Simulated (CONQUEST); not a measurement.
**Converge calculation of Ti**

Ti (P-1, 2 atoms in the cell), computed with Kohn-Sham DFT of a periodic cell, LDA, PseudoDojo NC LDA, no spin polarisation (CONQUEST 1.3).

The structure derives from an entry of the Crystallography Open Database. It belongs to a series of runs on one base structure; here: smearing_width = 0.4.

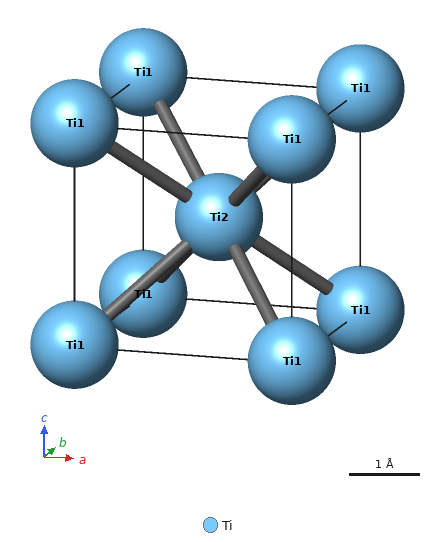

**Figure 1.** The structure as given in the input (ball-and-stick view of the cell of the calculation, seen slightly off an axis; atoms are numbered from 1 in the order of the input).

**Input**
```
IO.Title Ti
IO.Coordinates coords.dat
IO.FractionalAtomicCoords T
IO.Iprint 2
IO.Iprint_init 1
General.NumberOfSpecies 1
General.PseudopotentialType hamann
AtomMove.TypeOfRun static
AtomMove.FullStress T
Grid.GridCutoff 150
DM.SolutionMethod diagon
Diag.MPMesh T
Diag.GammaCentred T
Diag.MPMeshX 4
Diag.MPMeshY 4
Diag.MPMeshZ 4
Diag.kT 0.01469973
minE.SCTolerance 1e-6
Diag.SmearingType 1
Diag.MPOrder 1
SC.MaxIters 100
IO.AtomChargeOutput T
%block ChemicalSpeciesLabel
1 47.880 Ti
%endblock
```

Launched with:
```bash
OMP_NUM_THREADS=1 Conquest
```

**Log**
```
Simulation cell dimensions:     6.2021 a0 x     6.2021 a0 x     6.2021 a0

      Atomic coordinates (a0)
         Atom         X         Y         Z  Species
            1    0.0190    6.1475    0.0722        1
            2    3.1297    3.1448    3.1361        1

         Monkhorst-Pack mesh:   4 x   4 x   4 gamma-centred
        This calculation includes non-local pseudopotentials,
         with a maximum core radius of      8.12936695

    Job title: Ti
    Job to be run: static calculation

    Ground state search:
      Support functions represented with PAO basis
      1:1 PAO to SF mapping
      Non-spin-polarised electrons
      Solving for the K matrix using diagonalisation
      Using order  1 Methfessel-Paxton smearing

    Integration grid size:     36 x   36 x   36

    Integration grid spacing:  0.172 a0 x 0.172 a0 x 0.172 a0

    Number of species:  1
    --------------------------------------------------------
    |   #  mass (au)  Charge (e)  SF Rad (a0)  NSF  Label  |
    --------------------------------------------------------
    |   1     47.880      12.000        8.442   19  Ti     |
    --------------------------------------------------------
          SCF tolerance:                 0.00000100
          SCF iterations:               100

    LibXC version:  6. 2. 2
    Using the LDA functional Slater exchange
    Using the LDA functional Perdew & Wang

           radial cut-off to be used is taken to be max PAO cut-off radius for this species:    8.129367

           greatest ang. mom. for making density from PAOs:  2
    Minimum blocs/proc is      729. Maximum blocs/proc is      729
    set_atom_dens: In set_atomic_density, electrons :      24.000000000000
 matrix_size & matrix_size_padH =           38          38

    Screened ion int: energy:     -91.671993466818 Ha

    new_SC_potl: Starting.  Tolerance:  0.10000E-05

    PulayMixSC: Starting Pulay mixing, A_up =  0.500 A_dn =  0.500
    PulayMixSC: Spin non-polarised calculation.
          Harris-Foulkes Energy            :      -118.674004806440337 Ha
          GroundState Energy (kT --> 0)    :      -118.676070287897389 Ha
          Free Energy (E-TS)               :      -118.677103028625908 Ha
          DFT Total Energy                 :      -118.648422810310137 Ha
          Total number of electrons        :        23.999999999999762
    PulayMixSC: Pulay iteration     1 residual:              0.31993E-02
          Harris-Foulkes Energy            :      -118.663045128290065 Ha
          GroundState Energy (kT --> 0)    :      -118.665514801074707 Ha
          Free Energy (E-TS)               :      -118.666749637467035 Ha
          DFT Total Energy                 :      -118.662059448381626 Ha
          Total number of electrons        :        24.000019667659299
    PulayMixSC: Pulay iteration     2 residual:              0.80011E-03
          Harris-Foulkes Energy            :      -118.662628656424886 Ha
          GroundState Energy (kT --> 0)    :      -118.665104658251323 Ha
          Free Energy (E-TS)               :      -118.666342659164542 Ha
          DFT Total Energy                 :      -118.662628257324457 Ha
          Total number of electrons        :        24.000027741243901
    PulayMixSC: Pulay iteration     3 residual:              0.20017E-03
          Harris-Foulkes Energy            :      -118.662626116589493 Ha
          GroundState Energy (kT --> 0)    :      -118.665103998556631 Ha
          Free Energy (E-TS)               :      -118.666342939540201 Ha
          DFT Total Energy                 :      -118.662624334463501 Ha
          Total number of electrons        :        24.000037261078003
    PulayMixSC: Pulay iteration     4 residual:              0.30138E-04
          Harris-Foulkes Energy            :      -118.662630437101328 Ha
          GroundState Energy (kT --> 0)    :      -118.665107649613049 Ha
          Free Energy (E-TS)               :      -118.666346255868916 Ha
          DFT Total Energy                 :      -118.662597352417436 Ha
          Total number of electrons        :        24.000037646334164
    PulayMixSC: Pulay iteration     5 residual:              0.84170E-04
          Harris-Foulkes Energy            :      -118.662626957416535 Ha
          GroundState Energy (kT --> 0)    :      -118.665104399412826 Ha
          Free Energy (E-TS)               :      -118.666343120410957 Ha
          DFT Total Energy                 :      -118.662626765887055 Ha
          Total number of electrons        :        24.000037966553148
    PulayMixSC: Pulay iteration     6 residual:              0.71503E-05
          Harris-Foulkes Energy            :      -118.662626703904920 Ha
          GroundState Energy (kT --> 0)    :      -118.665104065184039 Ha
          Free Energy (E-TS)               :      -118.666342745823599 Ha
          DFT Total Energy                 :      -118.662626703498120 Ha
          Total number of electrons        :        24.000038610008030
    PulayMixSC: Pulay iteration     7 residual:              0.10447E-05
          Harris-Foulkes Energy            :      -118.662626534154072 Ha
          GroundState Energy (kT --> 0)    :      -118.665103899580501 Ha
          Free Energy (E-TS)               :      -118.666342582293723 Ha
          DFT Total Energy                 :      -118.662626534112860 Ha
          Total number of electrons        :        24.000038074838859
    PulayMixSC: Pulay iteration     8 residual:              0.24904E-06
    PulayMixSC: Reached SCF tolerance of  0.24904E-06 after      8 iterations
      | Number of electrons      =        24.000038
      |* band energy as 2Tr[K.H] =       -29.828922426802507 Ha
      |  screened ion-ion energy =       -91.671993466818478 Ha
      |  Ha correction           =         0.727279565869352 Ha
      |  XC correction           =         2.111009508757312 Ha
      | GS Energy with kT -> 0   =      -118.665103899580501 Ha
      | Free Energy as E-TS      =      -118.666342582293723 Ha
      |* Harris-Foulkes energy   =      -118.662626534154072 Ha
      |* DFT total energy        =      -118.662626534112860 Ha
      |  estimated accuracy      =        -0.000000000041211 Ha

    force: Forces on atoms (Ha/a0)
    force:  Atom   X              Y              Z
    force:     1   0.0002815060   0.0019639875  -0.0007332815
    force:     2  -0.0001306671  -0.0020043954   0.0008423769

    force: Maximum force :        0.00200440(Ha/a0) on atom         2 in y direction
    force: Force Residual:        0.00214691 Ha/a0
    force: Total stress:          8.87880459    -0.03117791     0.02117028 GPa
                            -0.03117791     8.89411242     0.12975025
                             0.02117028     0.12975025     8.86555670
    force: Average pressure:     -8.87949124 GPa

    force: Finished force
    get_E_and_F: Change in energy during last step of electronic optimisation:  0.16975E-06

    BIBLIOGRAPHY: Please consider citing the following references in the conquest.bib file

    CONQUEST:         Bowler2002pt, Miyazaki2004, Nakata2020
    Basis:            Bowler2019
    DM:               Bowler:2006xr
    Pseudopotentials: Hamann2013, Bowler2019
    XC references from LibXC:
      P. A. M. Dirac.,  Math. Proc. Cambridge Philos. Soc. 26, 376 (1930)
```

**Summary**

- outcome: converged
- space group (tolerance 0.01 Å): P-1 (2)
- electrons treated: 24
- free energy: −3229.0757 eV
- Fermi energy of the self-consistent step: −7.887 eV
- gap on the k-point mesh: none (metallic)
- pressure: −8.88 GPa
- largest force (length of the vector): 0.112 eV/Å
- hardware: 1 thread of Intel Xeon @ 2.80GHz (Skylake/Cascade Lake), 24 GiB of memory available, shared host
- wall time: 55 s
- peak memory: 0.73 GiB

Settings chosen away from the usual ones: smearing_width = 0.4. The settings depart from the standard set-up of this series, which can bear on the numbers.
